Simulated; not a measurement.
## CaO (Fm-3m): C_Ca, q = 0

Wanted: the geometry of C_Ca at charge 0 in CaO (Fm-3m), and the states that it brings. We take a cell of 54 host atoms with 1 Ca taken out and 1 C put in.

Calculated with an electronic-structure code; plane-wave PAW DFT, r2SCAN; relaxation and single points of a defect supercell.

### Step 1. The starting structure

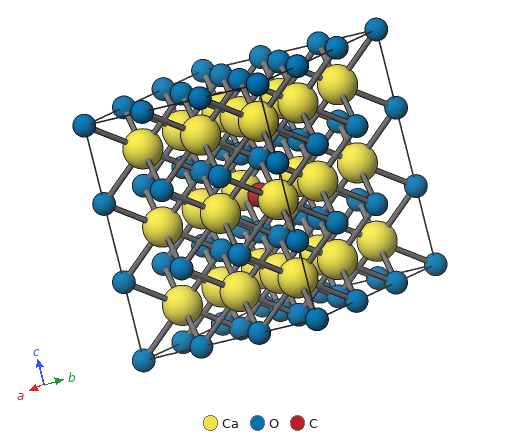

The starting structure, seen slightly off an axis (calcium yellow, oxygen blue, carbon red). Bonds to atoms that aren't drawn are left out. Some periodic images of atoms are drawn too.

The cell holds 54 atoms: 26 Ca, 27 O and 1 C. Its edges and angles: a = 10.173 Å, b = 10.173 Å, c = 10.173 Å, α = 60.0°, β = 60.0°, γ = 60.0°. It derives from CaO (space group Fm-3m). Nearest the centre at fractional (0.667, 0.667, 0.333): C51 at 0.00 Å, O28 at 2.40 Å, O44 at 2.40 Å, O32 at 2.40 Å, O34 at 2.40 Å, O46 at 2.40 Å, O50 at 2.40 Å, Ca21 at 3.39 Å.

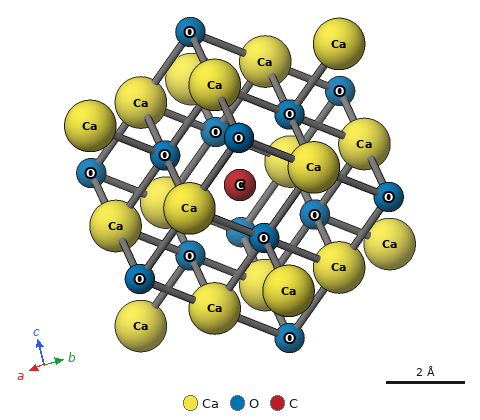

The atoms within 5 Å of the centre.

Structure file:

```xyz
54
Lattice="0.0000 7.1931 7.1931 7.1931 0.0000 7.1931 7.1931 7.1931 0.0000" Properties=species:S:1:pos:R:3 pbc="T T T"
Ca    0.0000    0.0000    0.0000
O     2.3977    2.3977    2.3977
Ca    2.3977    2.3977    0.0000
O     4.7954    4.7954    2.3977
Ca    4.7954    4.7954    0.0000
O     7.1931    7.1931    2.3977
Ca    2.3977    0.0000    2.3977
O     4.7954    2.3977    4.7954
Ca    4.7954    2.3977    2.3977
O     7.1931    4.7954    4.7954
Ca    7.1931    4.7954    2.3977
O     9.5908    7.1931    4.7954
Ca    4.7954    0.0000    4.7954
O     7.1931    2.3977    7.1931
Ca    7.1931    2.3977    4.7954
O     9.5908    4.7954    7.1931
Ca    9.5908    4.7954    4.7954
O    11.9885    7.1931    7.1931
Ca    0.0000    2.3977    2.3977
O     2.3977    4.7954    4.7954
Ca    2.3977    4.7954    2.3977
O     4.7954    7.1931    4.7954
Ca    4.7954    7.1931    2.3977
O     7.1931    9.5908    4.7954
Ca    2.3977    2.3977    4.7954
O     4.7954    4.7954    7.1931
Ca    4.7954    4.7954    4.7954
O     7.1931    7.1931    7.1931
Ca    7.1931    7.1931    4.7954
O     9.5908    9.5908    7.1931
Ca    4.7954    2.3977    7.1931
O     7.1931    4.7954    9.5908
Ca    7.1931    4.7954    7.1931
O     9.5908    7.1931    9.5908
Ca    9.5908    7.1931    7.1931
O    11.9885    9.5908    9.5908
Ca    0.0000    4.7954    4.7954
O     2.3977    7.1931    7.1931
Ca    2.3977    7.1931    4.7954
O     4.7954    9.5908    7.1931
Ca    4.7954    9.5908    4.7954
O     7.1931   11.9885    7.1931
Ca    2.3977    4.7954    7.1931
O     4.7954    7.1931    9.5908
Ca    4.7954    7.1931    7.1931
O     7.1931    9.5908    9.5908
Ca    7.1931    9.5908    7.1931
O     9.5908   11.9885    9.5908
Ca    4.7954    4.7954    9.5908
O     7.1931    7.1931   11.9885
C     7.1931    7.1931    9.5908
O     9.5908    9.5908   11.9885
Ca    9.5908    9.5908    9.5908
O    11.9885   11.9885   11.9885
```

Screening for the image-charge correction: ε∞ = 3.85, ε0 = 16.67, computed on the host (DFPT, PBEsol, on the r2SCAN cell), and a cell off the functional's own equilibrium shifts the ionic part.

The cell's shortest repeat is 10.2 Å.

### Step 2. Relaxation, r2SCAN

Random displacements of about 0.05 Å break the site symmetry at the start, so that the relaxation can reach a distorted minimum if there is one. Forces are taken at one point at (¼, ¼, ¼).

File q0.relax/input.yaml:

```yaml
crystal:
  lattice:
    - [0.0, 2.39769239, 2.39769239]
    - [2.39769239, 0.0, 2.39769239]
    - [2.39769239, 2.39769239, 0.0]
  atoms:
    - { symbol: Ca, position: [0.0, 0.0, 0.0] }
    - { symbol: O, position: [0.5, 0.5, 0.5] }
  supercell: [3, 3, 3]
  defects: [{ substitution: { at: 50, symbol: C } }]
basis:
  ecutwfc: 500
  xc_grid: 2
hamiltonian:
  xc: r2scan
  pseudopotentials: { kind: paw, paw: { folder: soft_1 } }
kpoints:
  mp_grid: { grid: [1, 1, 1], shift: [0.25, 0.25, 0.25] }
scf:
  occupations: { method: fixed }
  max_iter: 80
output:
  forces: true
  charged_corrections: { epsilon: 3.85, static_epsilon: 16.67 }
relax:
  f_tol: 0.02
  max_steps: 80
  random_displacement: { amplitude: 0.05, seed: 5727 }
checkpoint:
  write: "../q0.relax.run"
  compress: false
  write_wavefunctions: true
  write_every: 100000
```

The run is started by

```console
> dft run input.yaml --threads 4 --pin off --max-ram 15073MiB --backend cpu --events-out ev --progress --plain --runs-dir out
```

Numbers of over 12 decimals in the logs are rounded to 6 here.

What it wrote:

```text
[... repeated set-up lines and file paths are left out, and long positions are rounded to six places ...]
Engine: dft, aarch64-unknown-linux-gnu
Pseudopotentials: kind: paw
Pseudopotential: Ca, paw, valence charge 10, recommended cutoff 500 eV (meta_gga), soft_1/Ca.paw
Pseudopotential: O, paw, valence charge 6, recommended cutoff 500 eV (meta_gga), soft_1/O.paw
Pseudopotential: C, paw, valence charge 4, recommended cutoff 500 eV (meta_gga), soft_1/C.paw
Functional definition: r2SCAN
  parameter k0 = 0.174
  parameter k1 = 0.065
  parameter a1 = 4.9479
  exchange = r2scan_x(k0 = k0, k1 = k1, a1 = a1)
  correlation = r2scan_c
Crystal: 54 atoms, lattice volume = 744.345 Å³
Basis set: ecut = 500 eV, 18883 PW (Γ), exchange–correlation on 150×150×150 points (8 copies of the dense FFT grid, shifted against one another)
Bands: 267, of which v1, the nominal top of the filled ones, is band 213 counted from 1 (212 counted from 0)
Symmetry: 1 space group operations
k-points: 1
Non-local potential: Ca, projectors of the file, l = 0: 3, l = 1: 2, l = 2: 2
Non-local potential: O, projectors of the file, l = 0: 2, l = 1: 2, l = 2: 1
Non-local potential: C, projectors of the file, l = 0: 2, l = 1: 2, l = 2: 1
PAW form: soft (Blöchl's): semilocal exchange-correlation on the pseudo side does not see the compensation charge
PAW frozen core: Ca, regenerated for the run's functional (the file was generated under x = pbe(κ = 0.804, μ = 0.219515), c = pbe(β = 0.066725))
PAW frozen core: O, regenerated for the run's functional (the file was generated under x = pbe(κ = 0.804, μ = 0.219515), c = pbe(β = 0.066725))
PAW frozen core: C, regenerated for the run's functional (the file was generated under x = pbe(κ = 0.804, μ = 0.219515), c = pbe(β = 0.066725))
PAW one-centre angular grid: Ca, 302 points (default); XC on 160 Gauss nodes
PAW one-centre angular grid: O, 302 points (default); XC on 160 Gauss nodes
PAW one-centre angular grid: C, 302 points (default); XC on 219 of its mesh's 2255 points in the sphere
Initial density: superposition of atomic densities (chi_scale 0.1, normalization cell, long waves kept (reshape's long-wave potential 0.31 eV rms))
Initial wavefunctions: pseudopotential atomic-orbital guess
Functional: x = r2scan, c = r2scan; τ floored in thin density (d = 2e-4 eV/Å³)
SCF iter   1: F=—  HF=-63070.650126 eV  |F-HF|=—  |Δ(HF+E_count)|=         —  Δρ=9.21e-2  dr2=8.72e1  dr2_τ=1.83e0  ethr=3.10e-3  ⟨swp⟩=12.0  Hψ=845  notcnv=0  defer=54
preconditioner: auto → Resta (q_TF=auto, 2.486 Å⁻¹)  ε∞=3.1  [insulator: Δε(μ)=1.174 eV  Ē_g=18.126 eV  n_scr=180 (ndim 8)  ℏωp=26.3 eV  f_vac=0.000  ε∞_Penn≈3.1]
SCF iter   2: F=—  HF=-63056.771407 eV  |F-HF|=—  |Δ(HF+E_count)|=    1.39e1  Δρ=3.84e-2  dr2=1.34e1  dr2_τ=1.81e0  ethr=3.10e-3  ⟨swp⟩=5.0  Hψ=814  notcnv=0  defer=47
SCF iter   3: F=—  HF=-63056.301861 eV  |F-HF|=—  |Δ(HF+E_count)|=   4.70e-1  Δρ=2.24e-2  dr2=3.51e0  dr2_τ=4.68e-1  ethr=3.10e-3  ⟨swp⟩=3.0  Hψ=378  notcnv=0  defer=51
SCF iter   4: F=—  HF=-63056.806068 eV  |F-HF|=—  |Δ(HF+E_count)|=   5.04e-1  Δρ=1.24e-2  dr2=1.49e0  dr2_τ=1.40e-1  ethr=8.24e-4  ⟨swp⟩=3.0  Hψ=372  notcnv=0  defer=51
SCF iter   5: F=—  HF=-63056.892301 eV  |F-HF|=—  |Δ(HF+E_count)|=   8.62e-2  Δρ=6.15e-3  dr2=4.07e-1  dr2_τ=1.70e-2  ethr=3.50e-4  ⟨swp⟩=3.0  Hψ=309  notcnv=0  defer=51
SCF iter   6: F=—  HF=-63056.898773 eV  |F-HF|=—  |Δ(HF+E_count)|=   6.47e-3  Δρ=2.07e-3  dr2=3.47e-2  dr2_τ=2.82e-3  ethr=9.55e-5  ⟨swp⟩=3.0  Hψ=370  notcnv=0  defer=51
SCF iter   7: F=—  HF=-63056.902510 eV  |F-HF|=—  |Δ(HF+E_count)|=   3.74e-3  Δρ=6.86e-4  dr2=3.88e-3  dr2_τ=2.59e-4  ethr=8.13e-6  ⟨swp⟩=4.0  Hψ=437  notcnv=0  defer=52
SCF iter   8: F=—  HF=-63056.904098 eV  |F-HF|=—  |Δ(HF+E_count)|=   1.59e-3  Δρ=2.74e-4  dr2=5.89e-4  dr2_τ=5.43e-5  ethr=9.11e-7  ⟨swp⟩=2.0  Hψ=327  notcnv=0  defer=52
SCF iter   9: F=—  HF=-63056.904292 eV  |F-HF|=—  |Δ(HF+E_count)|=   1.94e-4  Δρ=9.85e-5  dr2=8.06e-5  dr2_τ=7.27e-6  ethr=1.38e-7  ⟨swp⟩=2.0  Hψ=330  notcnv=0  defer=52
SCF iter  10: F=—  HF=-63056.904288 eV  |F-HF|=—  |Δ(HF+E_count)|=   3.43e-6  Δρ=4.94e-5  dr2=1.65e-5  dr2_τ=1.84e-6  ethr=1.89e-8  ⟨swp⟩=2.0  Hψ=323  notcnv=0  defer=52
SCF iter  11: F=-63056.904286 eV  HF=-63056.904287 eV  |F-HF|=4.62e-7  |Δ(HF+E_count)|=   1.74e-6  Δρ=1.40e-5  dr2=1.31e-6  dr2_τ=1.83e-7  ethr=2.35e-9  ⟨swp⟩=4.0  Hψ=611  notcnv=0
SCF 1 converged in 11 iterations: F = -63056.904286 eV  dr2 = 1.31e-6
  greatest PAW one-centre occupation: 0.995 electrons in one spin orbital (limit 2), on the Ca atom at site 4 (counted from 0), in its partial waves of l = 0
relax step   1: F+E_penalty+E_count = -63056.90428612 eV  Δ(F+E_penalty+E_count) = +0.000e0 eV  max|allowed force component| = 9.454e-1 eV/Å  Δτ_max = 0.0000 Å  (11 SCF iters, dr2 threshold 1.00e-5 eV, accepted)
[... the SCF cycles and remarks between the steps are left out from here to the last step ...]
relax step   2: F+E_penalty+E_count = -63056.85368259 eV  Δ(F+E_penalty+E_count) = +5.060e-2 eV  max|allowed force component| = 1.233e0 eV/Å  Δτ_max = 0.1961 Å  (8 SCF iters, dr2 threshold 5.59e-5 eV, rejected (line search))
relax step   3: F+E_penalty+E_count = -63057.73807496 eV  Δ(F+E_penalty+E_count) = -8.338e-1 eV  max|allowed force component| = 5.403e-1 eV/Å  Δτ_max = 0.0961 Å  (10 SCF iters, accepted)
relax step   4: F+E_penalty+E_count = -63057.90371902 eV  Δ(F+E_penalty+E_count) = -1.656e-1 eV  max|allowed force component| = 9.934e-1 eV/Å  Δτ_max = 0.0975 Å  (7 SCF iters, dr2 threshold 1.82e-5 eV, accepted)
relax step   5: F+E_penalty+E_count = -63058.26193715 eV  Δ(F+E_penalty+E_count) = -3.582e-1 eV  max|allowed force component| = 1.861e0 eV/Å  Δτ_max = 0.1462 Å  (7 SCF iters, dr2 threshold 1.00e-4 eV, accepted)
relax step   6: F+E_penalty+E_count = -63059.56510144 eV  Δ(F+E_penalty+E_count) = -1.303e0 eV  max|allowed force component| = 3.745e0 eV/Å  Δτ_max = 0.1996 Å  (7 SCF iters, dr2 threshold 1.00e-4 eV, accepted)
relax step   7: F+E_penalty+E_count = -63060.46742620 eV  Δ(F+E_penalty+E_count) = -9.023e-1 eV  max|allowed force component| = 5.036e0 eV/Å  Δτ_max = 0.1975 Å  (7 SCF iters, dr2 threshold 1.00e-4 eV, accepted)
relax step   8: F+E_penalty+E_count = -63061.04918795 eV  Δ(F+E_penalty+E_count) = -5.818e-1 eV  max|allowed force component| = 7.601e-1 eV/Å  Δτ_max = 0.2000 Å  (6 SCF iters, dr2 threshold 1.00e-4 eV, accepted)
relax step   9: F+E_penalty+E_count = -63061.22205834 eV  Δ(F+E_penalty+E_count) = -1.729e-1 eV  max|allowed force component| = 3.770e-1 eV/Å  Δτ_max = 0.1700 Å  (6 SCF iters, dr2 threshold 3.61e-5 eV, accepted)
relax step  10: F+E_penalty+E_count = -63061.25506272 eV  Δ(F+E_penalty+E_count) = -3.300e-2 eV  max|allowed force component| = 1.334e-1 eV/Å  Δτ_max = 0.0622 Å  (6 SCF iters, dr2 threshold 8.88e-6 eV, accepted)
relax step  11: F+E_penalty+E_count = -63061.25788163 eV  Δ(F+E_penalty+E_count) = -2.819e-3 eV  max|allowed force component| = 4.822e-2 eV/Å  Δτ_max = 0.0436 Å  (6 SCF iters, dr2 threshold 2.23e-6 eV, accepted)
relax step  12: F+E_penalty+E_count = -63061.25874051 eV  Δ(F+E_penalty+E_count) = -8.589e-4 eV  max|allowed force component| = 2.037e-2 eV/Å  Δτ_max = 0.0139 Å  (7 SCF iters, accepted)
SCF iter   1: F=—  HF=-63061.256452 eV  |F-HF|=—  |Δ(HF+E_count)|=         —  Δρ=2.96e-4  dr2=4.35e-4  dr2_τ=3.46e-3  ethr=1.57e-6  ⟨swp⟩=5.0  Hψ=632  notcnv=0  defer=52
SCF iter   2: F=—  HF=-63061.257283 eV  |F-HF|=—  |Δ(HF+E_count)|=   8.30e-4  Δρ=1.67e-4  dr2=9.50e-5  dr2_τ=1.13e-5  ethr=1.02e-7  ⟨swp⟩=3.0  Hψ=503  notcnv=0  defer=52
SCF iter   3: F=—  HF=-63061.258752 eV  |F-HF|=—  |Δ(HF+E_count)|=   1.47e-3  Δρ=7.02e-5  dr2=2.71e-5  dr2_τ=3.89e-6  ethr=2.23e-8  ⟨swp⟩=2.0  Hψ=409  notcnv=0  defer=45
SCF iter   4: F=—  HF=-63061.258751 eV  |F-HF|=—  |Δ(HF+E_count)|=   1.22e-6  Δρ=1.67e-5  dr2=1.44e-6  dr2_τ=2.37e-7  ethr=6.37e-9  ⟨swp⟩=2.0  Hψ=409  notcnv=0  defer=45
SCF iter   5: F=—  HF=-63061.258751 eV  |F-HF|=—  |Δ(HF+E_count)|=   3.54e-7  Δρ=7.39e-6  dr2=3.29e-7  dr2_τ=5.14e-8  ethr=3.38e-10  ⟨swp⟩=2.0  Hψ=409  notcnv=0  defer=45
SCF iter   6: F=-63061.258751 eV  HF=-63061.258751 eV  |F-HF|=8.45e-9  |Δ(HF+E_count)|=   6.00e-9  Δρ=2.56e-6  dr2=3.33e-8  dr2_τ=4.25e-9  ethr=2.35e-11  ⟨swp⟩=4.0  Hψ=779  notcnv=0
SCF 13 converged in 6 iterations: F = -63061.258751 eV  dr2 = 3.33e-8
relax step  13: F+E_penalty+E_count = -63061.25875140 eV  Δ(F+E_penalty+E_count) = -1.089e-5 eV  max|allowed force component| = 9.893e-3 eV/Å  Δτ_max = 0.0068 Å  (6 SCF iters, accepted)
NSCF: frozen V_eff on 1 k-points
the band table was solved once a step of the walk had ended and its energy, with any forces and stress, was formed, with the checks that follow a solve (1234 applications of the Hamiltonian). They found nothing against the state; [...]
iter 1 solved again at ethr=7.82e-12 eV; its pass at ethr=3.10e-3 eV (dr2=3.33e-8 eV) is discarded
SCF iter   1: F=—  HF=-63061.258751 eV  |F-HF|=—  |Δ(HF+E_count)|=         —  Δρ=2.56e-6  dr2=3.33e-8  dr2_τ=4.25e-9  ethr=7.82e-12  ⟨swp⟩=1.0  Hψ=745  notcnv=0
SCF iter   2: F=-63061.258751 eV  HF=-63061.258751 eV  |F-HF|=5.70e-9  |Δ(HF+E_count)|=   9.60e-9  Δρ=1.40e-6  dr2=9.69e-9  dr2_τ=1.02e-9  ethr=7.82e-12  ⟨swp⟩=4.0  Hψ=672  notcnv=0
SCF 14 converged in 2 iterations: F = -63061.258751 eV  dr2 = 9.69e-9
NSCF: frozen V_eff on 1 k-points
the band table was solved once a step of the walk had ended and its energy, with any forces and stress, was formed, with the checks that follow a solve (884 applications of the Hamiltonian). They found nothing against the state; [...]
SCF converged after 2 iterations
Free energy (F): -63061.258751 eV
Harris-Foulkes:  -63061.258751 eV  (|F-HF|=5.70e-9)
Internal energy: -63061.258751 eV  (E = F + TS)
E sigma→0 (E₀):  -63061.258751 eV
Fermi energy:    7.333131 eV
--- Per-component energies (eV) ---
  E_band       = -3043.654133
  E_kinetic    = 11344.433951
  E_local      = -24130.261725  (includes V_loc(G=0)·N_el)
  E_nonlocal   = 3753.453956
  E_hartree    = 8062.950738
  E_xc         = -5318.281191
  E_vxc        = -7572.792622  (∫ρ·V_xc dr)
  E_paw        = -27196.979291  (= ΣΔE_a)
  E_vpaw       = -3030.272031  (= ΣTr[D̂ρ^β])
  E_aug_tail   = 0.007218  (compensation charges beyond the density's cutoff)
  E_vtau       = 465.875714  (kinetic-family band-sum trace: ∫τ·v_τ [+ j·A + Jᵃ·Aᵃ] dr)
  E_ewald      = -29569.957918
  E_core_change = -6.624488  (= ΣΔE_core)
  E_smearing   = -0.000000  (= −TS)
  E_closure    = -0.000000  (closes the sum)
  Σ components = -63061.258751   (vs F -63061.258751, Δ=0.00e0)
--- Forces (eV/Å), atoms counted from 1 ---
  atom   1  Ca    -0.00228435     0.00012091    -0.00014388
  atom   2  O     -0.00310166    -0.00123968    -0.00058997
  [... 25 atoms left out ...]
  atom  28  O     -0.00415593    -0.00032341    -0.00181003
  [... 3 atoms left out ...]
  atom  32  O     -0.00083319    -0.00006679    -0.00033108
  atom  33  Ca    -0.00070134    -0.00131785    -0.00218784
  atom  34  O      0.00098598     0.00105013    -0.00390716
  atom  35  Ca    -0.00265255    -0.00084781     0.00510037
  [... 8 atoms left out ...]
  atom  44  O      0.00165544     0.00251847    -0.01038096
  atom  45  Ca     0.00030814    -0.00036942     0.00665728
  atom  46  O     -0.00210297     0.00045870    -0.00029097
  [... 3 atoms left out ...]
  atom  50  O      0.00108280    -0.00031887    -0.00232643
  atom  51  C     -0.00361061    -0.00048854    -0.00111052
  [... 3 atoms left out ...]
  max |Σ_I F_I| component: 5.65e-2 eV/Å
--- Band table (eV) ---
  k-point 0: bands = ["-32.0476", "-31.9754", "-31.9654", "-31.9636", [... 259 left out ...] "15.5207", "15.6003", "15.6365", "15.6411"]
--- Relaxed structure (13 steps of the walk, 12 accepted, 0 SCFs on fresh bases) ---
  F+E_penalty+E_count = -63061.25875140 eV   max|allowed force component| = 9.893e-3 eV/Å
  atoms:
    - { symbol: Ca, position: [-0.000296, 0.001835, -5.1950152177347155e-5] }
    - { symbol: O, position: [0.158998, 0.173572, 0.167345] }
    [... 25 atoms left out ...]
    - { symbol: O, position: [0.491184, 0.485772, 0.508542] }
    [... 3 atoms left out ...]
    - { symbol: O, position: [0.491261, 0.841464, 0.152750] }
    - { symbol: Ca, position: [0.338156, 0.665927, 0.332992] }
    - { symbol: O, position: [0.485990, 0.846622, 0.513640] }
    - { symbol: Ca, position: [0.344049, 0.666903, 0.655541] }
    [... 8 atoms left out ...]
    - { symbol: O, position: [0.789658, 0.544325, 0.210656] }
    - { symbol: Ca, position: [0.653448, 0.323376, 0.346174] }
    - { symbol: O, position: [0.846897, 0.485739, 0.508388] }
    [... 3 atoms left out ...]
    - { symbol: O, position: [0.846938, 0.841342, 0.152700] }
    - { symbol: C, position: [0.706373, 0.627431, 0.293833] }
    [... 3 atoms left out ...]
```

It took 3.5 min on 4 threads of Arm Neoverse V1, shared host; peak memory 1.9 GiB.

Relaxation path:

```csv
step,energy less that of the first step (eV),largest force component (eV/Å)
1,0.0000,0.9454
2,0.0506,1.2331
3,-0.8338,0.5403
4,-0.9994,0.9934
5,-1.3577,1.8614
6,-2.6608,3.7453
7,-3.5631,5.0362
8,-4.1449,0.7601
9,-4.3178,0.3770
10,-4.3508,0.1334
11,-4.3536,0.0482
12,-4.3545,0.0204
13,-4.3545,0.0099
```

Relaxation step 2 was tried and not accepted.

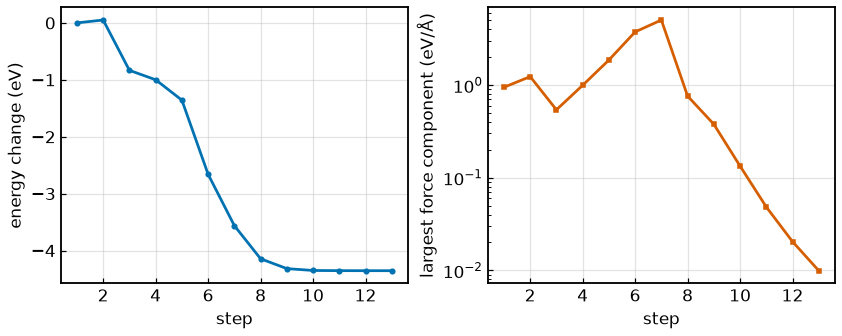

Energy and largest force along the relaxation.

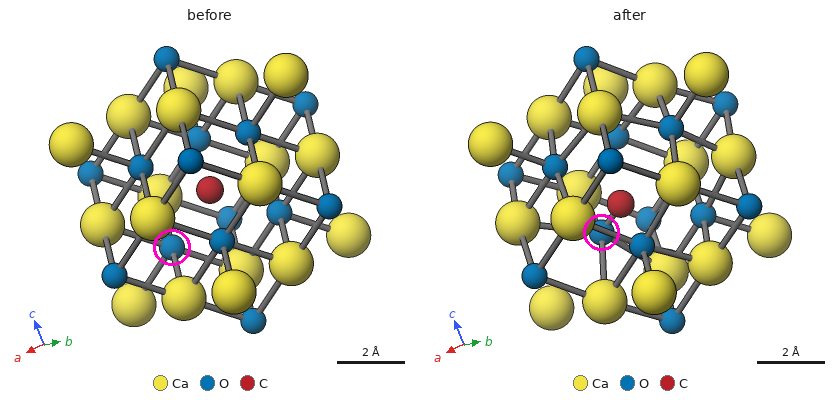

Before and after: the atoms that start within 5 Å of the centre. O44, which moves most, is ringed if it is among them. Bonds to atoms that aren't drawn are left out.

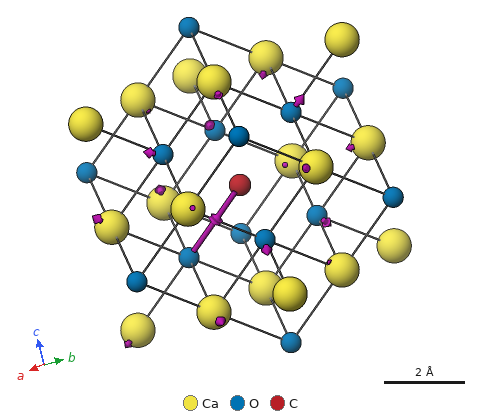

Displacements in the relaxation from the typed sites near the centre, exaggerated, the mean shift taken out; the longest in the cell stands for 0.64 Å.

The atoms that moved most (Å, from the sites as typed, ahead of the random displacement, the mean shift of all atoms taken out):

```csv
atom,dx,dy,dz,length
O44,0.637,0.005,0.010,0.637
C51,-0.564,0.004,0.008,0.564
O34,0.196,0.000,0.000,0.196
O50,-0.041,0.000,0.161,0.166
O46,-0.040,0.160,0.000,0.165
O28,-0.039,0.001,-0.161,0.165
O32,-0.040,-0.160,0.001,0.165
Ca45,0.023,0.000,-0.162,0.163
```

The largest force component ends at 0.0099 eV/Å, within the tolerance of 0.02 eV/Å. The energy fell by 4.35 eV, counted from the randomly displaced start.

Neighbours of C51 at the end:

```csv
atom,distance (Å)
O44,1.196
O50,2.603
O46,2.607
O32,2.615
O28,2.620
Ca13,3.127
Ca9,3.131
Ca49,3.138
Ca45,3.142
O34,3.158
```

Among the atoms that came to bonding distance: O44–C51 1.20 Å (from 2.40).

[end of part 1 of 2]

[Logs are printed without paths, hosts, clocks, repeated set-up lines and the standing remarks that a program may print on its own settings, such as how far it seeks lower states.]

[Hosts, paths, dates, database ids (printed as entryN), source tags and the programs' standing remarks are cut or masked in the printed files.]

[A defect's name tells the site on which it was built; relaxed atoms can leave that site.]

[For some hosts the program warned that the k-mesh of the response run may be too coarse for force constants and the static dielectric constant; such warnings are not shown here.]
